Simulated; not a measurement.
## Run report: GdPtSi, single-point calculation

- system: GdPtSi (6 atoms in the cell)
- method: DFT PBEsol, scalar-relativistic, plane waves, PAW, spin-polarised

The structure derives from a Materials Project entry. Figures and captions count atoms from 1; the log counts them from 0 in places.

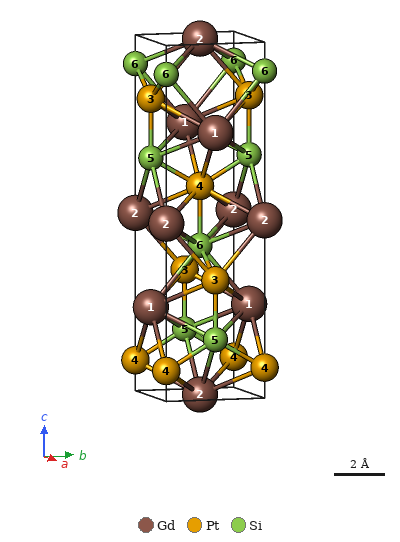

Figure 1. The structure as given in the input (ball-and-stick view of the cell 2 times as large as that of the calculation, set on its symmetry axes, seen slightly off an axis; atoms are numbered from 1 in the order of the input). An atom can appear more than once, as a periodic image.

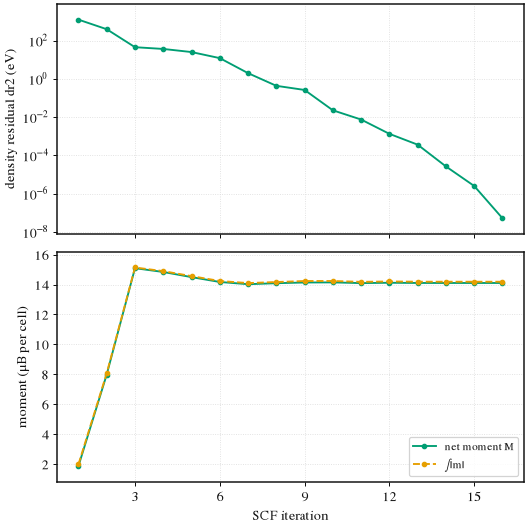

Figure 2. Convergence of the self-consistent field: density residual dr2 and magnetic moment against the SCF iteration. The residual falls at every step. The net moment goes from 1.9 to 14.1 μB per cell.

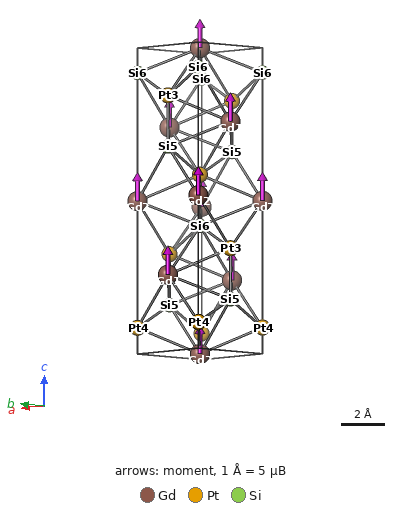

Figure 3. Magnetic moments of the sites as pink arrows (ball-and-stick view of the cell 2 times as large as that of the calculation, set on its symmetry axes, seen at an oblique angle; atoms are numbered from 1 in the order of the input); small moments hardly show. The run is collinear, so the axis drawn is arbitrary. Site moments: Gd1, Gd2 (6.95 μB). They are counted near the atoms and needn't add up to the moment of the cell.

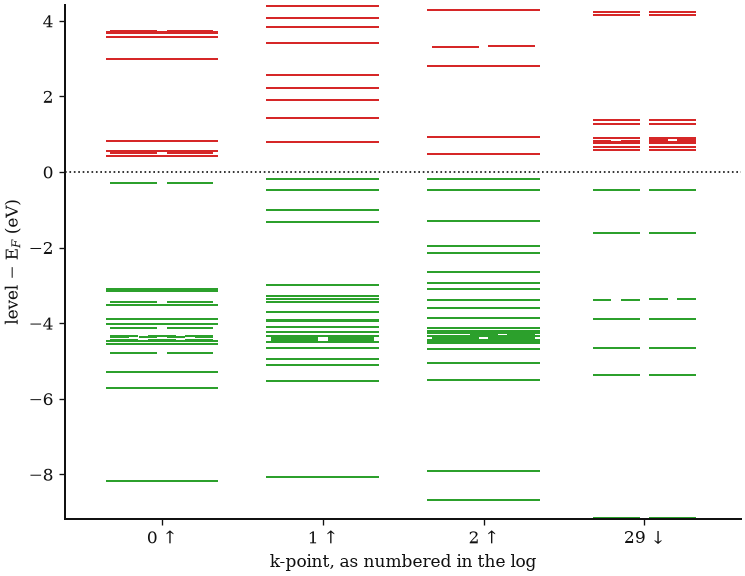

Figure 4. Kohn–Sham levels near the Fermi level (dotted) at the few k-points that the log prints; levels within 0.02 eV of each other stand side by side. The system is metallic on the full mesh.

The input that produced these results follows, with the program's output.

Input
```yaml
crystal:
  lattice:
    - [-2.07182607, 2.07182607, 7.202244]
    - [2.07182607, -2.07182607, 7.202244]
    - [2.07182607, 2.07182607, -7.202244]
  atoms:
    - { symbol: Gd, position: [0.24959843, 0.74959843, 0.5], spin: 7.0 }
    - { symbol: Gd, position: [0.49959843, 0.49959843, 0.0], spin: 7.0 }
    - { symbol: Pt, position: [0.83560954, 0.33560954, 0.5] }
    - { symbol: Pt, position: [0.08560954, 0.08560954, 0.0] }
    - { symbol: Si, position: [0.66879303, 0.16879303, 0.5] }
    - { symbol: Si, position: [0.91879303, 0.91879303, 0.0] }
basis:
  ecutwfc: 420
kpoints:
  mp_grid: { grid: [6, 6, 6] }
hamiltonian:
  xc: pbesol
scf:
  occupations: { method: gaussian, width: 0.1 }
  lower_state_search: "off"
output:
  forces: true
  stress: true
  eigenvalues: true
  populations: true
  hubbard: { sites: [{ species: Gd, l: f }] }
magnetization:
  spin_polarized: true
```

Command:
```bash
dft run input.yaml --threads 8 --pin off --max-ram 14336MiB --backend cpu --events-out ev --progress --plain --runs-dir out
```

Log
```
basis.fft_grid_basis auto: the FFT boxes are laid along the combinations [[1, 0, 1], [0, 1, 1], [0, 0, 1]] of the cell's own vectors, 4.144, 4.144 and 7.775 Å long. The dense box has 30×30×54 points. Along the cell's own vectors, as sized, it would have 54×54×54, 3.24 times as many. Of the 8 symmetry operations that the crystal satisfies within crystal.symmetry.tolerance (time reversal apart; of a slab, those that keep its plane) the dense box along the cell's own vectors carries 8, and the one as laid loses 6 of those. basis.fft_grid_basis: typed keeps the cell's own vectors: state it where this run's energies or levels are differenced outside the engine with another run's, or held beside a run that keeps those vectors.
Gd: projections on atomic orbitals take those of the free atom [Kr 4d10] 4f7 5s2 5p6 5d1 6s2, of charge +0.00 (hamiltonian.pseudopotentials.projection_atoms); the dataset's partial waves leave at most 2.5e-4 of an orbital's norm unspanned inside its sphere
Engine: dft, aarch64-unknown-linux-gnu
Pseudopotentials: kind: paw
Pseudopotential: Gd, paw, valence charge 18, recommended cutoff 420 eV (normal), Gd.paw
Pseudopotential: Pt, paw, valence charge 18, recommended cutoff 420 eV (normal), Pt.paw
Pseudopotential: Si, paw, valence charge 4, recommended cutoff 420 eV (normal), Si.paw
Functional definition: PBEsol
  exchange = pbesol_x
  correlation = pbesol_c
Crystal: 6 atoms, lattice volume = 123.661 Å³
Basis set: ecut = 420 eV, 2405 PW (Γ), FFT grids on a1+a3, a2+a3, a3, exchange–correlation on 60×60×108 points (8 copies of the dense FFT grid, shifted against one another)
Bands: 57, of which v1, the nominal top of the filled ones, is band 40 counted from 1 (39 counted from 0)
Symmetry: 8 space group operations
Space group: I41md (ITA 109), of the structure as read, at distance tolerance 5.0e-5 Å
Magnetic group: BNS 109.239 (UNI 899), of the structure as read, at distance tolerance 5.0e-5 Å
k-points: 30 of 216 (time reversal used)
Non-local potential: Gd, projectors of the file, l = 0: 3, l = 1: 2, l = 2: 2, l = 3: 3
Non-local potential: Pt, projectors of the file, l = 0: 3, l = 1: 2, l = 2: 2, l = 3: 1
Non-local potential: Si, projectors of the file, l = 0: 2, l = 1: 2, l = 2: 2
PAW form: soft (Blöchl's): semilocal exchange-correlation on the pseudo side does not see the compensation charge
PAW frozen core: Gd, regenerated for the run's functional, and the local potential with it (the file was generated under x = pbe(κ = 0.804, μ = 0.2195149727645171), c = pbe(β = 0.06672455060314922))
PAW frozen core: Pt, regenerated for the run's functional, and the local potential with it (the file was generated under x = pbe(κ = 0.804, μ = 0.2195149727645171), c = pbe(β = 0.06672455060314922))
PAW frozen core: Si, regenerated for the run's functional, and the local potential with it (the file was generated under x = pbe(κ = 0.804, μ = 0.2195149727645171), c = pbe(β = 0.06672455060314922))
PAW one-centre angular grid: Gd, 590 points (default); XC on 64 Gauss nodes
PAW one-centre angular grid: Pt, 590 points (default); XC on 64 Gauss nodes
PAW one-centre angular grid: Si, 110 points (default); XC on 64 Gauss nodes
Initial density: superposition of atomic densities (chi_scale 0.1, normalization cell, long waves kept (reshape's long-wave potential 0.00 eV rms))
Starting moments: Σ|m| = 14 μB on 2 of 6 sites
Initial wavefunctions: pseudopotential atomic-orbital guess
Functional: x = pbesol(κ = 0.804, μ = 0.12345679012345678), c = pbesol(β = 0.046)
SCF iter   1: F=—  HF=-44509.446571 eV  |F-HF|=—  |Δ(HF+E_count)|=         —  Δρ=6.10e-1 (↑2.61e-1 ↓6.10e-1)  dr2=1.25e3  dr2_m=5.03e1  M=1.867 μB ∫|m|=1.986 μB  β_m=0.02  ethr=3.10e-3  ⟨swp⟩=6.0  Hψ=12126  notcnv=0  defer=10
Mixer restart at iter 1: flushing history
preconditioner: auto → Kerker (q_TF=auto, 2.537 Å⁻¹)  [metal: Δε(μ)=0.019 eV  Ē_g=9.570 eV  σ=0.100 eV  W_gap=0.11  n_scr=32 (ndim 8)  ℏωp=25.9 eV  f_vac=0.000  D(μ)=6.31/eV (n_scr^D=54)]
spin=Collinear: Kerker preconditioning applied to the charge; magnetization (m = ρ↑ − ρ↓) channel mixes plain (no charge-response kernel on spin).
SCF iter   2: F=—  HF=-44484.335230 eV  |F-HF|=—  |Δ(HF+E_count)|=    2.51e1  Δρ=2.44e-1 (↑2.18e-1 ↓2.44e-1)  dr2=3.95e2  dr2_m=5.15e0  M=7.987 μB ∫|m|=8.073 μB  β_m=0.05  ethr=3.10e-3  ⟨swp⟩=3.0  Hψ=6904  notcnv=0  defer=430
Mixer restart at iter 2: flushing history
SCF iter   3: F=—  HF=-44476.774019 eV  |F-HF|=—  |Δ(HF+E_count)|=    7.56e0  Δρ=2.22e-1 (↑1.73e-1 ↓2.22e-1)  dr2=4.54e1  dr2_m=3.83e1  M=15.093 μB ∫|m|=15.140 μB  β_m=0.15  ethr=3.10e-3  ⟨swp⟩=3.5  Hψ=7018  notcnv=0  defer=420
Mixer restart at iter 3: flushing history
SCF iter   4: F=—  HF=-44474.798359 eV  |F-HF|=—  |Δ(HF+E_count)|=    1.98e0  Δρ=1.91e-1 (↑1.50e-1 ↓1.91e-1)  dr2=3.68e1  dr2_m=2.81e1  M=14.840 μB ∫|m|=14.896 μB  β_m=0.25  ethr=3.10e-3  ⟨swp⟩=2.8  Hψ=4815  notcnv=0  defer=279
Mixer restart at iter 4: flushing history
SCF iter   5: F=—  HF=-44471.988945 eV  |F-HF|=—  |Δ(HF+E_count)|=    2.81e0  Δρ=1.46e-1 (↑1.16e-1 ↓1.46e-1)  dr2=2.53e1  dr2_m=1.61e1  M=14.496 μB ∫|m|=14.563 μB  β_m=0.47  ethr=3.10e-3  ⟨swp⟩=2.0  Hψ=5349  notcnv=0  defer=279
Mixer restart at iter 5: flushing history
SCF iter   6: F=—  HF=-44468.446430 eV  |F-HF|=—  |Δ(HF+E_count)|=    3.54e0  Δρ=8.56e-2 (↑6.71e-2 ↓8.56e-2)  dr2=1.22e1  dr2_m=4.98e0  M=14.172 μB ∫|m|=14.239 μB  β_m=0.95  ethr=3.10e-3  ⟨swp⟩=2.5  Hψ=6513  notcnv=0  defer=290
Mixer restart at iter 6: flushing history
SCF iter   7: F=—  HF=-44466.694741 eV  |F-HF|=—  |Δ(HF+E_count)|=    1.75e0  Δρ=2.54e-2 (↑1.69e-2 ↓2.54e-2)  dr2=2.00e0  dr2_m=1.62e-1  M=14.023 μB ∫|m|=14.097 μB  β_m=0.30  ethr=3.10e-3  ⟨swp⟩=2.9  Hψ=6066  notcnv=0  defer=278
Mixer restart at iter 7: flushing history
spin-set hold released at iteration 7 (site moments contracting): the magnetisation degrees of freedom join the quasi-Newton model from the next iteration; the mixer history was flushed
SCF iter   8: F=—  HF=-44470.078841 eV  |F-HF|=—  |Δ(HF+E_count)|=    3.38e0  Δρ=2.02e-2 (↑1.02e-2 ↓2.02e-2)  dr2=4.36e-1  dr2_m=1.54e-1  M=14.090 μB ∫|m|=14.169 μB  β_m=0.65  ethr=2.50e-3  ⟨swp⟩=2.3  Hψ=5938  notcnv=0  defer=283
SCF iter   9: F=—  HF=-44473.658212 eV  |F-HF|=—  |Δ(HF+E_count)|=    3.58e0  Δρ=6.54e-3 (↑6.54e-3 ↓6.41e-3)  dr2=2.65e-1  dr2_m=8.42e-4  M=14.137 μB ∫|m|=14.235 μB  β_m=0.61  ethr=5.45e-4  ⟨swp⟩=2.1  Hψ=6264  notcnv=0  defer=297
SCF iter  10: F=—  HF=-44473.604159 eV  |F-HF|=—  |Δ(HF+E_count)|=   5.41e-2  Δρ=2.15e-3 (↑2.15e-3 ↓1.90e-3)  dr2=2.29e-2  dr2_m=1.88e-4  M=14.144 μB ∫|m|=14.237 μB  β_m=0.72  ethr=3.31e-4  ⟨swp⟩=2.1  Hψ=5270  notcnv=0  defer=289
SCF iter  11: F=—  HF=-44473.602061 eV  |F-HF|=—  |Δ(HF+E_count)|=   2.10e-3  Δρ=2.16e-3 (↑6.94e-4 ↓2.16e-3)  dr2=7.54e-3  dr2_m=8.50e-4  M=14.097 μB ∫|m|=14.181 μB  β_m=0.57  ethr=2.86e-5  ⟨swp⟩=2.0  Hψ=5796  notcnv=0  defer=285
SCF iter  12: F=—  HF=-44473.599348 eV  |F-HF|=—  |Δ(HF+E_count)|=   2.71e-3  Δρ=4.98e-4 (↑4.98e-4 ↓3.86e-4)  dr2=1.35e-3  dr2_m=2.44e-5  M=14.119 μB ∫|m|=14.206 μB  β_m=0.70  ethr=9.42e-6  ⟨swp⟩=2.0  Hψ=5404  notcnv=0  defer=285
SCF iter  13: F=—  HF=-44473.599538 eV  |F-HF|=—  |Δ(HF+E_count)|=   1.90e-4  Δρ=4.98e-4 (↑1.47e-4 ↓4.98e-4)  dr2=3.67e-4  dr2_m=7.04e-5  M=14.106 μB ∫|m|=14.191 μB  β_m=0.85  ethr=1.69e-6  ⟨swp⟩=2.0  Hψ=5053  notcnv=0  defer=285
SCF iter  14: F=—  HF=-44473.599534 eV  |F-HF|=—  |Δ(HF+E_count)|=   3.30e-6  Δρ=7.49e-5 (↑4.76e-5 ↓7.49e-5)  dr2=2.68e-5  dr2_m=1.02e-6  M=14.105 μB ∫|m|=14.190 μB  β_m=0.92  ethr=4.59e-7  ⟨swp⟩=2.2  Hψ=4421  notcnv=0  defer=285
SCF iter  15: F=—  HF=-44473.599527 eV  |F-HF|=—  |Δ(HF+E_count)|=   7.67e-6  Δρ=1.76e-5 (↑1.50e-5 ↓1.76e-5)  dr2=2.55e-6  dr2_m=6.16e-8  M=14.105 μB ∫|m|=14.189 μB  β_m=0.96  ethr=3.35e-8  ⟨swp⟩=2.0  Hψ=4124  notcnv=0  defer=285
SCF iter  16: F=-44473.599526 eV  HF=-44473.599526 eV  |F-HF|=1.85e-8  |Δ(HF+E_count)|=   5.73e-7  Δρ=2.80e-6 (↑2.26e-6 ↓2.80e-6)  dr2=5.25e-8  dr2_m=9.17e-10  M=14.105 μB ∫|m|=14.189 μB  ethr=1.25e-10  ⟨swp⟩=12.8  Hψ=18300  notcnv=0
SCF 1 converged in 16 iterations: F = -44473.599526 eV  dr2 = 5.25e-8
  greatest PAW one-centre occupation: 1.000 electrons in one spin orbital (limit 2), on the Pt atom at site 3 (counted from 0), in its partial waves of l = 0
SCF converged after 16 iterations
Magnetization: 14.1046 μB (47.0523 up, 32.9477 down)
Absolute magnetization: 14.1911 μB (∫|ρ↑−ρ↓|, with the PAW one-centre terms)
Spin contamination: 0.0651 ħ² per cell (⟨S²⟩ above its minimum at these occupations)
Per-site moments (μB) at R_I (Å): [(6.954840908358338, 1.2960864684544118), (6.954840908358337, 1.2960864684544116), (-0.002172471207388612, 0.9872620133663711), (-0.0021724712073894134, 0.9872620133663711), (-0.0108472889895675, 0.9872620133663711), (-0.010847288989567657, 0.9872620133663711)]
Free energy (F): -44473.599526 eV
Harris-Foulkes:  -44473.599526 eV  (|F-HF|=1.85e-8)
Internal energy: -44473.582117 eV  (E = F + TS)
E sigma→0 (E₀):  -44473.590821 eV
Entropy (-TS):   -0.017409 eV (-2.902 meV/atom)
Fermi energy:    14.293615 eV
--- Per-component energies (eV) ---
  E_band       = -504.578552
  E_kinetic    = 2164.706029
  E_local      = -8526.136884  (includes V_loc(G=0)·N_el)
  E_nonlocal   = 1040.257052
  E_hartree    = 3412.945595
  E_xc         = -1096.051649
  E_vxc        = -1206.830239  (∫ρ·V_xc dr)
  E_paw        = -32326.072615  (= ΣΔE_a)
  E_vpaw       = -802.460379  (= ΣTr[D̂ρ^β])
  E_aug_tail   = 0.000401  (compensation charges beyond the density's cutoff)
  E_ewald      = -9145.189471
  E_core_change = 1.959425  (= ΣΔE_core)
  E_smearing   = -0.017409  (= −TS)
  E_closure    = -0.000000  (closes the sum)
  Σ components = -44473.599526   (vs F -44473.599526, Δ=0.00e0)
--- Forces (eV/Å), atoms counted from 1 ---
  atom   1  Gd    -0.00000000    -0.00000000    -0.03088044
  atom   2  Gd    -0.00000000     0.00000000    -0.03088044
  atom   3  Pt    -0.00000000     0.00000000     0.01073441
  atom   4  Pt    -0.00000000     0.00000000     0.01073441
  atom   5  Si    -0.00000000    -0.00000000     0.02013065
  atom   6  Si     0.00000000     0.00000000     0.02013065
  max |Σ_I F_I| component: 3.08e-5 eV/Å
--- Stress (GPa, compression-positive) ---
       -3.956550      -0.000000      -0.000000
       -0.000000      -3.956550      -0.000000
       -0.000000      -0.000000      -3.944023
  P = ⅓ Tr σ = -3.9524 GPa (-39.524 kbar)
--- Band table (eV; the first three rows and the last of 60) ---
  k-point 0 ↑: bands = ["-84.3719", "-84.3718", "-38.6388", "-38.6361", "-38.6309", "-38.6309", "-38.4110", "-38.4110", "-30.5855", "-30.5786", "-8.1262", "-7.9675", "-7.9645", "-7.9645", "-7.9479", "-7.9479", "4.3096", "6.1129", "8.5695", "9.0099", "9.5160", "9.5160", "9.7536", "9.8292", "9.8562", "9.8573", "9.8573", "9.9264", "9.9264", "9.9288", "9.9329", "9.9535", "9.9564", "9.9564", "10.1623", "10.1623", "10.2845", "10.3997", "10.7786", "10.8452", "10.8452", "11.1349", "11.2116", "14.0169", "14.0169", "14.7221", "14.7873", "14.7873", "14.8547", "15.1133", "17.2864", "17.8589", "17.9609", "18.0027", "18.0317", "18.0317", "19.1847"]
  k-point 1 ↑: bands = ["-84.3719", "-84.3718", "-38.6385", "-38.6362", "-38.6313", "-38.6313", "-38.4113", "-38.4113", "-30.5831", "-30.5775", "-8.1070", "-7.9999", "-7.9886", "-7.9828", "-7.9730", "-7.9603", "4.7664", "6.2150", "8.7682", "9.1779", "9.3456", "9.6297", "9.8077", "9.8354", "9.8528", "9.8787", "9.8940", "9.9209", "9.9241", "9.9337", "9.9367", "9.9425", "9.9513", "9.9651", "10.0605", "10.1958", "10.3630", "10.3844", "10.5956", "10.8605", "10.9264", "11.0172", "11.3164", "12.9730", "13.2867", "13.8306", "14.1223", "15.0954", "15.7355", "16.2139", "16.5068", "16.8634", "17.7159", "18.1376", "18.3768", "18.6918", "19.0680"]
  k-point 2 ↑: bands = ["-84.3718", "-84.3718", "-38.6378", "-38.6365", "-38.6321", "-38.6321", "-38.4119", "-38.4118", "-30.5785", "-30.5757", "-8.0750", "-8.0504", "-8.0329", "-8.0320", "-8.0117", "-7.9753", "5.6115", "6.3752", "8.8016", "9.2438", "9.6205", "9.7795", "9.8046", "9.8625", "9.9013", "9.9062", "9.9249", "9.9274", "9.9362", "9.9375", "9.9459", "9.9678", "9.9740", "9.9792", "10.0417", "10.0830", "10.1571", "10.4415", "10.6882", "10.8968", "11.2114", "11.3562", "11.6483", "12.1402", "12.3391", "12.9996", "13.8232", "14.1166", "14.7847", "15.2115", "17.0983", "17.6089", "17.6283", "18.5949", "19.0064", "19.1759", "19.4499"]
  k-point 29 ↓: bands = ["-84.3717", "-84.3717", "-38.6366", "-38.6366", "-38.6322", "-38.6322", "-38.4117", "-38.4117", "-27.5388", "-27.5388", "-5.8466", "-5.8466", "-5.7527", "-5.7527", "-5.7166", "-5.7166", "5.1303", "5.1303", "8.9279", "8.9279", "9.6253", "9.6253", "10.4055", "10.4055", "10.9140", "10.9140", "10.9311", "10.9311", "12.6693", "12.6693", "13.8269", "13.8269", "14.8776", "14.8776", "14.9569", "14.9569", "15.0576", "15.0576", "15.0876", "15.0876", "15.1228", "15.1228", "15.1303", "15.1303", "15.1954", "15.1954", "15.5788", "15.5788", "15.6587", "15.6587", "18.4388", "18.4388", "18.5257", "18.5257", "18.7486", "18.7486", "19.8853"]
--- Löwdin populations: 6 sites ---
  site symbol       q [e]    m [muB]
     0     Gd     17.6627     7.0703
     1     Gd     17.6627     7.0703
     2     Pt     17.7158    -0.0050
     3     Pt     17.7158    -0.0050
     4     Si      4.4045    -0.0178
     5     Si      4.4045    -0.0178
  spilling = 0.005422 (of n_electrons = 80.000000)
--- Occupation matrices: 2 shells (Löwdin-built; ε = 2.00e-2, provisional) ---
  Gd0 f_4F: site group C2v (mm2)
  Gd0 f_4F up     Tr n = 6.9946  λ = 0.999 0.999 0.999 0.999 0.999 1.000 1.000  [7× z3 0.14 A1(0.29)]
  Gd0 f_4F dn     Tr n = 0.1416  λ = 0.014 0.015 0.016 0.018 0.020 0.021 0.037  [7× z3 0.14 A1(0.29)]
  Gd1 f_4F: site group C2v (mm2)
  Gd1 f_4F up     Tr n = 6.9946  λ = 0.999 0.999 0.999 0.999 0.999 1.000 1.000  [7× z3 0.14 A1(0.29)]
  Gd1 f_4F dn     Tr n = 0.1416  λ = 0.014 0.015 0.016 0.018 0.020 0.021 0.037  [7× z3 0.14 A1(0.29)]
  Tr n, λ and their labels are of the run-group-symmetrised matrices; stabiliser: 8 of 16 elements of G0×{1,Θ} (closed), max defect 4.0e-15 at τ = 4.2e-3
```

File populations.tsv
```
# site	symbol	l	j	q_up	q_dn
# orbitals = lowdin
# n_electrons = 80.000000
# spilling = 0.005422
# projection_atom_Gd: [Kr 4d10] 4f7 5s2 5p6 5d1 6s2
0	Gd	0_5S	-	0.987139	0.989651
0	Gd	0_6S	-	0.271247	0.253205
0	Gd	1_5P	-	2.994435	2.989595
0	Gd	2_5D	-	1.119088	0.922133
0	Gd	3_4F	-	6.994591	0.141641
1	Gd	0_5S	-	0.987139	0.989651
1	Gd	0_6S	-	0.271247	0.253205
1	Gd	1_5P	-	2.994435	2.989595
1	Gd	2_5D	-	1.119088	0.922133
1	Gd	3_4F	-	6.994591	0.141641
2	Pt	0_5S	-	0.977030	0.976710
2	Pt	0_6S	-	0.408723	0.416337
2	Pt	1_5P	-	2.992719	2.992044
2	Pt	2_5D	-	4.476972	4.475307
3	Pt	0_5S	-	0.977030	0.976710
3	Pt	0_6S	-	0.408723	0.416337
3	Pt	1_5P	-	2.992719	2.992044
3	Pt	2_5D	-	4.476972	4.475307
4	Si	0_3S	-	0.657369	0.668362
4	Si	1_3P	-	1.535999	1.542807
5	Si	0_3S	-	0.657369	0.668362
5	Si	1_3P	-	1.535999	1.542807
```

Key numbers

```json
{"quantity": "outcome", "value": "converged"}
{"quantity": "space group (tolerance 0.01 Å)", "value": "I4₁md (109)"}
{"quantity": "electrons treated", "value": "80"}
{"quantity": "free energy", "value": "−44473.5995 eV"}
{"quantity": "Fermi energy", "value": "14.294 eV"}
{"quantity": "gap on the k-point mesh", "value": "none (metallic)"}
{"quantity": "net moment of the cell", "value": "14.10 μB"}
{"quantity": "integrated absolute moment", "value": "14.19 μB"}
{"quantity": "pressure", "value": "−3.95 GPa"}
{"quantity": "largest force (length of the vector)", "value": "0.031 eV/Å"}
{"quantity": "hardware", "value": "8 threads of Arm Neoverse V2, 24 GiB of memory available, shared host"}
{"quantity": "wall time", "value": "10 s (CPU time 75 s)"}
{"quantity": "peak memory", "value": "0.78 GiB"}
```

Notes

The electronic state found may not be the lowest one. Spin–orbit coupling is left out, which matters for Pt.
